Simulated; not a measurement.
# CH₃Cl₃GeSe: one molecule under many settings

How do the results and run time of CH₃Cl₃GeSe respond when the settings are drawn wide?

Method: the settings change from run to run; program: unnamed code, Gaussian basis.

### 1 The geometry

The structure was relaxed beforehand with PBE0-D4 in a triple-zeta def2 set.

SMILES `C[Se][Ge]([Cl])([Cl])[Cl]`, 9 atoms, charge 0, spin multiplicity 1.

Atoms are counted from 1 here; the program's logs count them from 0.

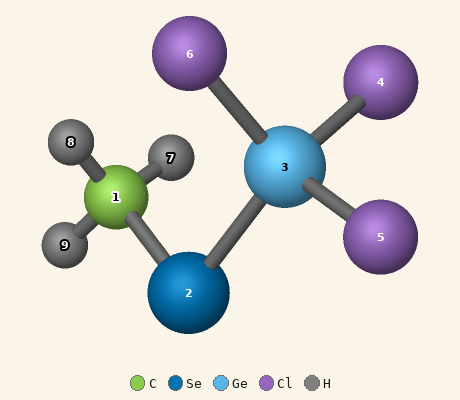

The geometry (colours as in the key); atoms are numbered from 1 in the order of the file.

### 2 B2GP-PLYP/aug-cc-pVTZ

Options: charge -1, multiplicity 2, a point charge of -1.00 e beside it.

in.yaml reads:

```yaml
crystal:
  periodic: [false, false, false]
  atoms:
    - {symbol: C, position_ang: [-0.136810, -1.308909, 1.039339]}
    - {symbol: Se, position_ang: [1.436170, -0.566511, 0.141555]}
    - {symbol: Ge, position_ang: [0.287956, 1.126422, -0.936887]}
    - {symbol: Cl, position_ang: [-1.242357, 0.373013, -2.227767]}
    - {symbol: Cl, position_ang: [1.652905, 2.274478, -2.096603]}
    - {symbol: Cl, position_ang: [-0.709390, 2.428758, 0.436184]}
    - {symbol: H, position_ang: [-0.858012, -1.657574, 0.303904]}
    - {symbol: H, position_ang: [-0.575743, -0.565672, 1.700805]}
    - {symbol: H, position_ang: [0.233781, -2.150404, 1.622369]}
basis:
  gaussian: {orbitals: aug-cc-pVTZ, point_charges: [{charge: -1.00, position_ang: [5.497, -0.033, 0.132]}]}
total_charge: -1
magnetization: {spin_polarized: true, initial_magnetization: 1}
hamiltonian: {xc: {name: B2GP-PLYP}}
output: {forces: true}
```

Started as:

```sh
$ dft run in.yaml --threads 4 --pin off --events-out ev --progress --plain --max-ram 11315MiB
```

What it wrote:

```text
Functional definition: B2GP-PLYP
  name "B2GP-PLYP"
  cite "Karton, Tarnopolsky, Lamère, Schatz & Martin, J. Phys. Chem. A 112, 12868 (2008) doi:10.1021/jp801805p"
  cite "Becke, Phys. Rev. A 38, 3098 (1988) doi:10.1103/PhysRevA.38.3098"
  cite "Lee, Yang & Parr, Phys. Rev. B 37, 785 (1988) doi:10.1103/PhysRevB.37.785"
  parameter a = 0.65
  parameter c = 0.36
  exchange = (1 - a)*b88_x + a*exact_x
  correlation = (1 - c)*lyp_c + c*(mp2_os + mp2_ss)
2235 factors; integrals over basis functions are off by at most 5.9e-4 eV
mean field evaluation 1: about -160466.5708 eV, gradient 2.8e1 eV
mean field evaluation 2: about -160466.7251 eV, gradient 2.9e1 eV
mean field evaluation 4: about -160471.2020 eV, gradient 3.7e0 eV
mean field evaluation 8: about -160471.3181 eV, gradient 6.1e-1 eV
mean field evaluation 16: about -160471.3372 eV, gradient 2.5e-2 eV
mean field evaluation 32: about -160471.3373 eV, gradient 1.2e-4 eV
mean field evaluation 64: about -160471.2610 eV, gradient 1.4e0 eV
a density is far from that of the atoms, so the factors are made again for it
2278 factors; integrals over basis functions are off by at most 6.4e-4 eV
mean field evaluation 96: about -160465.5940 eV, gradient 3.4e1 eV
mean field evaluation 128: about -160471.3372 eV, gradient 8.2e-5 eV
mean field evaluation 160: about -160471.2217 eV, gradient 1.2e0 eV
mean field -160471.33724696 eV, -5897.2128724467 hartree, gradient 2.8e-6 eV, S^2 0.750376; 9 other end points of the search recorded, 0 dependent functions left out
34 core orbitals not correlated: weight in the atoms' cores, before any rotation towards them, 1.000 or more for the frozen orbitals, at most 0.000 for the correlated occupied ones
reference -160471.33738299 eV, -5897.2128774459 hartree; 30, 29 occupied and 319, 320 virtual orbitals, 2278 factors
second order -37.62273482 eV of doubles, -0.00000000 eV of singles
the calculation of the forces begins
Total energy: -160484.88156753 eV, -5897.7106170469 hartree
Atom 0 at    -0.136810    -1.308909     1.039339 Å, force    -0.218849    -0.016297    -0.010035 eV/Å
Atom 1 at     1.436170    -0.566511     0.141555 Å, force     1.057054    -0.517265     0.275955 eV/Å
Atom 2 at     0.287956     1.126422    -0.936887 Å, force     0.448199    -0.644714     0.426180 eV/Å
Atom 3 at    -1.242357     0.373013    -2.227767 Å, force    -1.099122    -0.456229    -1.038927 eV/Å
Atom 4 at     1.652905     2.274478    -2.096603 Å, force     0.573554     0.527184    -0.538019 eV/Å
Atom 5 at    -0.709390     2.428758     0.436184 Å, force    -0.695094     1.045891     0.907913 eV/Å
Atom 6 at    -0.858012    -1.657574     0.303904 Å, force    -0.086849    -0.005579     0.095551 eV/Å
Atom 7 at    -0.575743    -0.565672     1.700805 Å, force    -0.076630    -0.057754    -0.013295 eV/Å
Atom 8 at     0.233781    -2.150404     1.622369 Å, force    -0.050662     0.152688    -0.114251 eV/Å
Dipole moment:     1.873384     0.117543    -0.099857 e Å
```

Wall time 7.6 min (4 threads of Arm Neoverse V2, shared host); peak memory 3.7 GiB.

Largest force 1.580 eV/Å, ⟨S²⟩ 0.750.

### 3 RPA/cc-pVTZ-DK

in.yaml, as its differences from that of step 2:

```diff
@@ -13,6 +13,4 @@
 basis:
-  gaussian: {orbitals: aug-cc-pVTZ, point_charges: [{charge: -1.00, position_ang: [5.497, -0.033, 0.132]}]}
-total_charge: -1
-magnetization: {spin_polarized: true, initial_magnetization: 1}
-hamiltonian: {xc: {name: B2GP-PLYP}}
-output: {forces: true}
+  gaussian: {orbitals: cc-pVTZ-DK}
+hamiltonian: {xc: {name: HF}}
+correlation: {method: rpa}
```

Launched as before.

What it wrote:

```text
Functional definition: HF
  name "HF"
  cite "Fock, Z. Phys. 61, 126 (1930) doi:10.1007/BF01340294"
  parent pbe
  exchange = exact_x
  correlation = 0
1581 factors; integrals over basis functions are off by at most 8.4e-4 eV
mean field evaluation 1: about -161845.1018 eV, gradient 2.9e1 eV
mean field evaluation 2: about -161845.3437 eV, gradient 2.9e1 eV
mean field evaluation 4: about -161847.8304 eV, gradient 3.4e0 eV
mean field evaluation 8: about -161847.8882 eV, gradient 2.7e-1 eV
mean field -161847.88855743 eV, -5947.8002000464 hartree, gradient 1.3e-6 eV, S^2 0.000000; 0 other end points of the search recorded, 0 dependent functions left out
34 core orbitals not correlated: weight in the atoms' cores, before any rotation towards them, 1.000 or more for the frozen orbitals, at most 0.000 for the correlated occupied ones
reference -161847.88855743 eV, -5947.8002000464 hartree; 29, 29 occupied and 197, 197 virtual orbitals, 1581 factors
Total energy: -161883.84891868 eV, -5949.1217189478 hartree
Relativity: scalar
```

Wall time 8.5 s (4 threads of Arm Neoverse V2, shared host); peak memory 0.88 GiB.

### 4 SVWN5/def2-SVP

Set apart from the defaults: charge +1, multiplicity 2, high accuracy.

in.yaml, as its differences from that of step 3:

```diff
@@ -13,4 +13,6 @@
 basis:
-  gaussian: {orbitals: cc-pVTZ-DK}
-hamiltonian: {xc: {name: HF}}
-correlation: {method: rpa}
+  gaussian: {orbitals: def2-SVP}
+total_charge: 1
+magnetization: {spin_polarized: true, initial_magnetization: 1}
+hamiltonian: {xc: {name: SVWN5}}
+accuracy: high
```

Launched as before.

What it wrote:

```text
Functional definition: SVWN5
  name "SVWN5"
  cite "Dirac, Proc. Camb. Phil. Soc. 26, 376 (1930) doi:10.1017/S0305004100016108"
  cite "Slater, Phys. Rev. 81, 385 (1951) doi:10.1103/PhysRev.81.385"
  cite "Vosko, Wilk & Nusair, Can. J. Phys. 58, 1200 (1980) doi:10.1139/p80-159"
  exchange = slater_x
  correlation = vwn5_c
2979 factors; integrals over basis functions are off by at most 4.1e-8 eV
mean field evaluation 1: about -160168.7325 eV, gradient 4.9e1 eV
mean field evaluation 2: about -160133.1363 eV, gradient 8.5e1 eV
mean field evaluation 4: about -160174.5534 eV, gradient 2.3e1 eV
mean field evaluation 8: about -160179.8364 eV, gradient 1.7e0 eV
mean field evaluation 16: about -160179.8651 eV, gradient 3.8e-3 eV
mean field evaluation 32: about -160177.5096 eV, gradient 1.2e1 eV
mean field evaluation 64: about -160179.4683 eV, gradient 1.4e0 eV
mean field -160179.86505028 eV, -5886.5014667857 hartree, gradient 4.3e-8 eV, S^2 0.751131; 8 other end points of the search recorded, 0 dependent functions left out
reference -160179.86505327 eV, -5886.5014668954 hartree; 63, 62 occupied and 84, 85 virtual orbitals, 2979 factors
Total energy: -160179.86505327 eV, -5886.5014668954 hartree
```

It took 7 s on 4 threads of Arm Neoverse V2, shared host; peak memory 0.61 GiB.

⟨S²⟩ 0.751.

### 5 SPW92/x2c-TZVPPall

Options: coordinates scaled by 0.96, a grid of angular degree 47, a point charge of 1.00 e beside it.

in.yaml reads:

```yaml
crystal:
  periodic: [false, false, false]
  atoms:
    - {symbol: C, position_ang: [-0.131337, -1.256552, 0.997766]}
    - {symbol: Se, position_ang: [1.378724, -0.543850, 0.135892]}
    - {symbol: Ge, position_ang: [0.276438, 1.081365, -0.899411]}
    - {symbol: Cl, position_ang: [-1.192663, 0.358092, -2.138656]}
    - {symbol: Cl, position_ang: [1.586789, 2.183499, -2.012738]}
    - {symbol: Cl, position_ang: [-0.681014, 2.331608, 0.418736]}
    - {symbol: H, position_ang: [-0.823691, -1.591271, 0.291748]}
    - {symbol: H, position_ang: [-0.552713, -0.543045, 1.632773]}
    - {symbol: H, position_ang: [0.224430, -2.064388, 1.557474]}
basis:
  gaussian: {orbitals: x2c-TZVPPall, final_grid: {core_spheres: 20, valence_spheres: 16, degree: 47}, point_charges: [{charge: 1.00, position_ang: [4.502, 0.459, -0.403]}]}
hamiltonian: {xc: {name: SPW92}}
output: {forces: true}
```

Launched as before.

What it wrote:

```text
Functional definition: SPW92
  name "SPW92"
  cite "Dirac, Proc. Camb. Phil. Soc. 26, 376 (1930) doi:10.1017/S0305004100016108"
  cite "Slater, Phys. Rev. 81, 385 (1951) doi:10.1103/PhysRev.81.385"
  cite "Perdew & Wang, Phys. Rev. B 45, 13244 (1992) doi:10.1103/PhysRevB.45.13244"
  exchange = slater_x
  correlation = pw_c
2007 factors; their error is unknown
mean field evaluation 1: about -161680.2354 eV, gradient 6.8e1 eV
mean field evaluation 2: about -161666.8903 eV, gradient 9.6e1 eV
mean field evaluation 4: about -161688.9234 eV, gradient 7.0e0 eV
mean field evaluation 8: about -161689.0365 eV, gradient 2.5e-1 eV
mean field evaluation 16: about -161689.0043 eV, gradient 9.1e-4 eV
mean field -161689.00428835 eV, -5941.9613108534 hartree, gradient 7.0e-5 eV, S^2 0.000000; 0 other end points of the search recorded, 0 dependent functions left out
the calculation of the forces begins
reference -161689.00432424 eV, -5941.9613121722 hartree; 63, 63 occupied and 232, 232 virtual orbitals, 2007 factors
Total energy: -161689.00432424 eV, -5941.9613121722 hartree
Relativity: scalar
Atom 0 at    -0.131337    -1.256552     0.997766 Å, force     0.655440     0.254438    -0.151639 eV/Å
Atom 1 at     1.378724    -0.543850     0.135892 Å, force     1.840104    -0.402106    -0.177425 eV/Å
Atom 2 at     0.276438     1.081365    -0.899411 Å, force    -0.682876    -0.175516     0.191438 eV/Å
Atom 3 at    -1.192663     0.358092    -2.138656 Å, force    -0.871949    -0.571267    -0.801984 eV/Å
Atom 4 at     1.586789     2.183499    -2.012738 Å, force     1.492872     0.914675    -0.959031 eV/Å
Atom 5 at    -0.681014     2.331608     0.418736 Å, force    -0.551532     0.813706     0.969466 eV/Å
Atom 6 at    -0.823691    -1.591271     0.291748 Å, force    -1.277783    -0.631316    -1.440051 eV/Å
Atom 7 at    -0.552713    -0.543045     1.632773 Å, force    -0.797185     1.395740     1.232654 eV/Å
Atom 8 at     0.224430    -2.064388     1.557474 Å, force     0.590260    -1.559059     1.092225 eV/Å
Dipole moment:    -0.793735    -0.346610     0.295567 e Å
```

It took 4.8 s on 4 threads of Arm Neoverse V2, shared host; peak memory 0.64 GiB.

Largest force 2.026 eV/Å, dipole 4.40 D.

### 6 PBEsol/cc-pVTZ

This run has atoms shaken by 0.03 Å, D3(BJ) with three-body dispersion.

in.yaml reads:

```yaml
crystal:
  periodic: [false, false, false]
  atoms:
    - {symbol: C, position_ang: [-0.184177, -1.359825, 1.040306]}
    - {symbol: Se, position_ang: [1.447341, -0.573107, 0.066769]}
    - {symbol: Ge, position_ang: [0.303277, 1.181068, -0.902464]}
    - {symbol: Cl, position_ang: [-1.224737, 0.341365, -2.230013]}
    - {symbol: Cl, position_ang: [1.658251, 2.271029, -2.088162]}
    - {symbol: Cl, position_ang: [-0.751049, 2.451438, 0.404321]}
    - {symbol: H, position_ang: [-0.866663, -1.644572, 0.293674]}
    - {symbol: H, position_ang: [-0.567490, -0.568585, 1.675899]}
    - {symbol: H, position_ang: [0.222306, -2.180170, 1.677899]}
basis:
  gaussian: {orbitals: cc-pVTZ}
hamiltonian: {xc: {name: PBEsol}, dispersion: d3bjatm}
output: {forces: true}
```

Launched as before.

What it wrote:

```text
Functional definition: PBEsol
  name "PBEsol"
  cite "Perdew et al., Phys. Rev. Lett. 100, 136406 (2008) doi:10.1103/PhysRevLett.100.136406"
  cite "Perdew, Burke & Ernzerhof, Phys. Rev. Lett. 77, 3865 (1996) doi:10.1103/PhysRevLett.77.3865"
  parent pbesol
  exchange = pbesol_x
  correlation = pbesol_c
1900 factors; their error is unknown
mean field evaluation 1: about -160342.2314 eV, gradient 6.2e1 eV
mean field evaluation 2: about -160325.4674 eV, gradient 9.3e1 eV
mean field evaluation 4: about -160350.3444 eV, gradient 7.8e0 eV
mean field evaluation 8: about -160350.5189 eV, gradient 2.8e-1 eV
mean field evaluation 16: about -160350.4703 eV, gradient 5.3e-4 eV
mean field -160350.47031826 eV, -5892.7710947436 hartree, gradient 1.2e-5 eV, S^2 0.000000; 0 other end points of the search recorded, 0 dependent functions left out
the calculation of the forces begins
reference -160350.47036101 eV, -5892.7710963146 hartree; 63, 63 occupied and 197, 197 virtual orbitals, 1900 factors
Total energy: -160350.65157199 eV, -5892.7777556951 hartree
Atom 0 at    -0.184177    -1.359825     1.040306 Å, force     2.249017     0.622830     0.790188 eV/Å
Atom 1 at     1.447341    -0.573107     0.066769 Å, force    -0.586086    -0.478127     0.692783 eV/Å
Atom 2 at     0.303277     1.181068    -0.902464 Å, force    -0.442446    -1.030454    -0.554995 eV/Å
Atom 3 at    -1.224737     0.341365    -2.230013 Å, force     0.226649     0.231016     0.241204 eV/Å
Atom 4 at     1.658251     2.271029    -2.088162 Å, force     0.349868     0.362883    -0.265511 eV/Å
Atom 5 at    -0.751049     2.451438     0.404321 Å, force    -0.264591     0.413531     0.443720 eV/Å
Atom 6 at    -0.866663    -1.644572     0.293674 Å, force    -1.068660    -0.694447    -1.036109 eV/Å
Atom 7 at    -0.567490    -0.568585     1.675899 Å, force    -0.212726     0.271082     0.232155 eV/Å
Atom 8 at     0.222306    -2.180170     1.677899 Å, force    -0.251025     0.301686    -0.543433 eV/Å
Dipole moment:    -0.003784    -0.333140     0.406653 e Å
```

It took 4.4 s on 4 threads of Arm Neoverse V2, shared host.

Largest force 2.464 eV/Å, dipole 2.53 D.

(Part 1 of 2 ends here.)
